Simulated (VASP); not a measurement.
## Shielding tensors and field gradients of PNF2

What are the shielding tensors of PNF2? The cell has space group Cmc2_1. The start is a cell from a database of measured crystal structures.

Program: VASP 6.6.1. Level of theory: LDA; plane waves and PAW (P, F, N), in the first sound run; inputs show where later runs differ. Results are calculated unless marked as measured.

### Step 1. Set-up

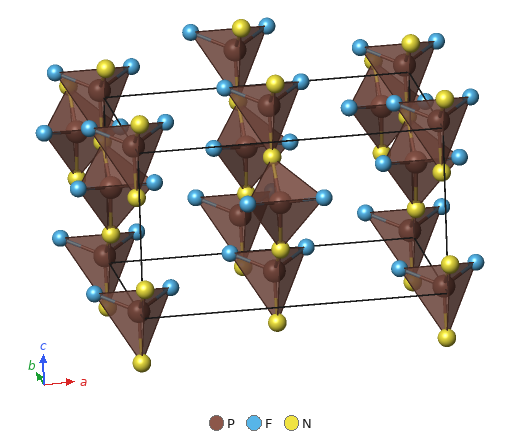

Start, viewed slightly off an axis; phosphorus brown, fluorine blue, nitrogen yellow. 1×2×1 cells are drawn. This picture shows the conventional cell, with its axes. Some periodic images of atoms are drawn too.

Coordinates:

```xyz
8
Lattice="4.3450 -2.6900 0.0000 4.3450 2.6900 0.0000 0.0000 0.0000 4.8600" Properties=species:S:1:pos:R:3 pbc="T T T"
P     4.3450   -1.9960    2.4300
P     4.3450    1.9960    0.0000
F     5.4312   -1.0814    2.0995
F     3.2587    1.0814    4.5295
F     3.2587   -1.0814    2.0995
F     5.4312    1.0814    4.5295
N     4.3450    2.2327    1.4434
N     4.3450   -2.2327    3.8734
```

### Step 2. Ground state

A ground-state run shows first whether the cell has a gap, which the response steps need; its size sets how fine their mesh has to be.

INCAR reads:

```
SYSTEM = PNF2
PREC = Accurate
ENCUT = 520
EDIFF = 1E-07
NELM = 100
ISMEAR = 0
SIGMA = 0.01
LREAL = .FALSE.
ALGO = Normal
GGA = CA
NBANDS = 32
LORBIT = 11
LWAVE = .FALSE.
LCHARG = .FALSE.
KPAR = 4
```

POSCAR reads:

```
PNF2
1.0
    4.3450000000     -2.6900000000      0.0000000000
    4.3450000000      2.6900000000      0.0000000000
    0.0000000000      0.0000000000      4.8600000000
P F N
2 4 2
Direct
    0.8710000000      0.1290000000      0.5000000000
    0.1290000000      0.8710000000      0.0000000000
    0.8260000000      0.4240000000      0.4320000000
    0.1740000000      0.5760000000      0.9320000000
    0.5760000000      0.1740000000      0.4320000000
    0.4240000000      0.8260000000      0.9320000000
    0.0850000000      0.9150000000      0.2970000000
    0.9150000000      0.0850000000      0.7970000000
```

KPOINTS reads:

```
Automatic mesh
0
Gamma
4 4 4
0 0 0
```

The projector-augmented-wave data sets are P, F and N (PBE family, release 64).

Launch:

```bash
$ mpirun -np 4 vasp_std
```

The program printed:

```text
[banner, memory and clock lines left out]
running    4 mpi-ranks, on    1 nodes
 distrk:  each k-point on    1 cores,    4 groups
 distr:  one band on    1 cores,    1 groups

 POSCAR found type information on POSCAR P F N
 POSCAR found :  3 types and       8 ions
|                                                                             |
|               ----> ADVICE to this user running VASP <----                  |
|                                                                             |
|     You enforced a specific xc type in the INCAR file but a different       |
|     [... a line on the potential file left out ...]
|     I HOPE YOU KNOW WHAT YOU ARE DOING!                                     |
|                                                                             |

 LDA part: xc-table for (Slater(with rela. corr.)+CA(PZ))
 , standard interpolation
 POSCAR, INCAR and KPOINTS ok, starting setup
 FFT: planning ... GRIDC
 FFT: planning ... GRID_SOFT
 FFT: planning ... GRID
 WAVECAR not read
 entering main loop
       N       E                     dE             d eps       ncg     rms          rms(c)
DAV:   1     0.326229998424E+03    0.32623E+03   -0.26039E+04  1344   0.139E+03
DAV:   2    -0.404554868866E+02   -0.36669E+03   -0.35719E+03  1736   0.339E+02
DAV:   3    -0.594673047747E+02   -0.19012E+02   -0.18931E+02  1680   0.828E+01
DAV:   4    -0.596772200008E+02   -0.20992E+00   -0.20978E+00  1624   0.972E+00
DAV:   5    -0.596805654276E+02   -0.33454E-02   -0.33447E-02  1680   0.117E+00    0.329E+01
DAV:   6    -0.525543810181E+02    0.71262E+01   -0.20164E+01  1536   0.263E+01    0.171E+01
DAV:   7    -0.524133635269E+02    0.14102E+00   -0.26178E+00  1680   0.879E+00    0.527E+00
DAV:   8    -0.523479607779E+02    0.65403E-01   -0.25612E-01  1568   0.286E+00    0.227E+00
DAV:   9    -0.523373022372E+02    0.10659E-01   -0.26517E-02  1672   0.117E+00    0.262E-01
DAV:  10    -0.523375831481E+02   -0.28091E-03   -0.51312E-03  1584   0.395E-01    0.148E-01
DAV:  11    -0.523376092128E+02   -0.26065E-04   -0.10522E-03  1656   0.234E-01    0.696E-02
DAV:  12    -0.523375917545E+02    0.17458E-04   -0.17631E-04  1656   0.912E-02    0.223E-02
DAV:  13    -0.523375857027E+02    0.60519E-05   -0.69484E-05  1656   0.521E-02    0.121E-02
DAV:  14    -0.523375859263E+02   -0.22366E-06   -0.60491E-06  1640   0.172E-02    0.382E-03
DAV:  15    -0.523375860205E+02   -0.94205E-07   -0.21343E-07  1480   0.292E-03
   1 F= -.52337586E+02 E0= -.52337586E+02  d E =-.732155E-55
```

Wall time 15 s (4 MPI ranks of Intel Xeon 6975P-C (Granite Rapids), shared host); peak memory 0.86 GiB; 59 s of CPU time.

The logs omit lines about the potential files and the build; timing stands in the text.

Parts of OUTCAR (step 2):

```text
ion  position               nearest neighbor table
   1  0.871  0.129  0.500-   3 1.46   5 1.46   8 1.46   7 1.52   2 2.80   2 2.80
   2  0.129  0.871  0.000-   4 1.46   6 1.46   7 1.46   8 1.52   1 2.80   1 2.80
   3  0.826  0.424  0.432-   1 1.46
   4  0.174  0.576  0.932-   2 1.46
   5  0.576  0.174  0.432-   1 1.46
   6  0.424  0.826  0.932-   2 1.46
   7  0.085  0.915  0.297-   2 1.46   1 1.52
   8  0.915  0.085  0.797-   1 1.46   2 1.52

  LATTYP: Found a base centered orthorhombic cell.
 ALAT       =     5.3800000000
 B/A-ratio  =     1.6152416357
 C/A-ratio  =     0.9033457249

 Subroutine GETGRP returns: Found  4 space group operations
 (whereof  2 operations were pure point group operations)

The static configuration has the point symmetry C_1h.
 The point group associated with its full space group is C_2v.

 Found     21 irreducible k-points:

   k-points           NKPTS =     21   k-points in BZ     NKDIM =     21   number of bands    NBANDS=     32

   dimension x,y,z NGX =    40 NGY =   40 NGZ =   36
   dimension x,y,z NGXF=    80 NGYF=   80 NGZF=   72

   ENCUT  =  520.0 eV  38.22 Ry    6.18 a.u.   9.50  9.50  9.04*2*pi/ulx,y,z

   NELECT =      48.0000    total number of electrons

 k-points in reciprocal lattice and weights: Automatic mesh
   0.00000000  0.00000000  0.00000000       0.016
   0.25000000  0.00000000  0.00000000       0.062
   0.50000000  0.00000000  0.00000000       0.031
   0.25000000  0.25000000  0.00000000       0.031
   0.50000000  0.25000000  0.00000000       0.062
  -0.25000000  0.25000000  0.00000000       0.031
   0.50000000  0.50000000  0.00000000       0.016
   0.00000000  0.00000000  0.25000000       0.031
   0.25000000  0.00000000  0.25000000       0.125
[...]
-0.25000000  0.25000000  0.50000000       0.031
   0.50000000  0.50000000  0.50000000       0.016

 average (electrostatic) potential at core
       1 -89.3062       2 -89.3062       3 -80.0313       4 -80.0313       5 -80.0313
       6 -80.0313       7 -66.5466       8 -66.5466

 E-fermi :  -0.3449

 k-point     1 :       0.0000    0.0000    0.0000
  band No.  band energies     occupation
    ...
     20      -4.3141      2.00000
     21      -2.7670      2.00000
     22      -2.2360      2.00000
     23      -0.7668      2.00000
     24      -0.4550      2.00000
     25       5.5383      0.00000
     26       6.3002      0.00000
     27       8.6366      0.00000
     28       9.4013      0.00000
     29      10.7978      0.00000
    ...

 k-point     2 :       0.2500    0.0000    0.0000
  band No.  band energies     occupation
    ...
     20      -4.3287      2.00000
     21      -2.8792      2.00000
     22      -2.1674      2.00000
     23      -0.7358      2.00000
     24      -0.4964      2.00000
     25       6.1265      0.00000
     26       6.2910      0.00000
     27       8.4491      0.00000
     28       9.5907      0.00000
     29       9.6965      0.00000
    ...

 k-point     3 :       0.5000    0.0000    0.0000
  band No.  band energies     occupation
    ...
     20      -4.3270      2.00000
     21      -2.9724      2.00000
     22      -2.0946      2.00000
     23      -0.7047      2.00000
     24      -0.5368      2.00000
     25       6.1521      0.00000
     26       7.2468      0.00000
     27       8.0511      0.00000
     28       8.8941      0.00000
     29       9.8592      0.00000
    ...

  Total       16.7799776     14.7637279     18.4864028      0.0000000      0.0000000      0.0000000
  in kB      236.6429837    208.2084204    260.7081862      0.0000000      0.0000000      0.0000000
  external PRESSURE =     235.1865301 kB  Pullay stress =       0.0000000 kB

  energy-cutoff  :      520.00
  volume of cell :      113.61
      direct lattice vectors                 reciprocal lattice vectors
     4.345000000 -2.690000000  0.000000000     0.115074799 -0.185873606  0.000000000
     4.345000000  2.690000000  0.000000000     0.115074799  0.185873606  0.000000000
     0.000000000  0.000000000  4.860000000     0.000000000  0.000000000  0.205761317

 POSITION                                       TOTAL-FORCE (eV/Angst)
 -----------------------------------------------------------------------------------
      4.34500     -1.99598      2.43000         0.000000     -1.964441     -1.507068
      4.34500      1.99598      0.00000         0.000000      1.964441     -1.507068
      5.43125     -1.08138      2.09952         4.071489      2.777235     -1.040531
      3.25875      1.08138      4.52952        -4.071489     -2.777235     -1.040531
      3.25875     -1.08138      2.09952        -4.071489      2.777235     -1.040531
      5.43125      1.08138      4.52952         4.071489     -2.777235     -1.040531
      4.34500      2.23270      1.44342         0.000000     -0.529652      3.588129
      4.34500     -2.23270      3.87342         0.000000      0.529652      3.588129
 -----------------------------------------------------------------------------------
    total drift:                               -0.000001     -0.000000      0.000828

  FREE ENERGIE OF THE ION-ELECTRON SYSTEM (eV)
  ---------------------------------------------------
  free  energy   TOTEN  =       -52.3375860205 eV

  energy  without entropy=      -52.3375860205  energy(sigma->0) =      -52.33758602

 total charge
# of ion       s       p       d       tot
------------------------------------------
    1        0.944   1.692   0.000   2.636
    2        0.944   1.692   0.000   2.636
    3        1.748   4.464   0.000   6.212
    4        1.748   4.464   0.000   6.212
    5        1.748   4.464   0.000   6.212
    6        1.748   4.464   0.000   6.212
    7        1.238   2.903   0.000   4.142
    8        1.238   2.903   0.000   4.142
--------------------------------------------------
tot         11.356  27.046   0.000  38.402

[... 3 further parts left out ...]
```

The gap is read on the k-mesh alone, so it is an upper bound where the band edges lie off the mesh. The PAW data sets were made with PBE, though LDA sets exist; this is a small mismatch.

A gap read on the k-mesh alone can miss the band edges.

This step gave:

- free energy (TOTEN): -52.3376 eV
- Fermi energy: -0.3449 eV
- pressure: 23.52 GPa
- gap on the k-mesh: 5.992 eV
- least direct gap on the k-mesh: 5.993 eV

The cell has a gap of 5.99 eV on this mesh and a pressure of +23.5 GPa, which holds the misfit of the given cell and coordinates with this functional, and any error of cutoff, mesh and data sets. Forces of up to 5.0 eV/Å remain in these settings, which points to faulty coordinates in the entry.

(Continued in part 2 of 5.)

[Lines on the potential files, build, host, timing and source positions are cut from VASP's logs without a mark.]

[Logs are printed without paths, hosts, clocks, repeated set-up lines and the standing remarks that a program may print on its own settings, such as how far it seeks lower states.]

[Hosts, paths, dates, database ids (printed as entryN), source tags and the programs' standing remarks are cut or masked in the printed files.]
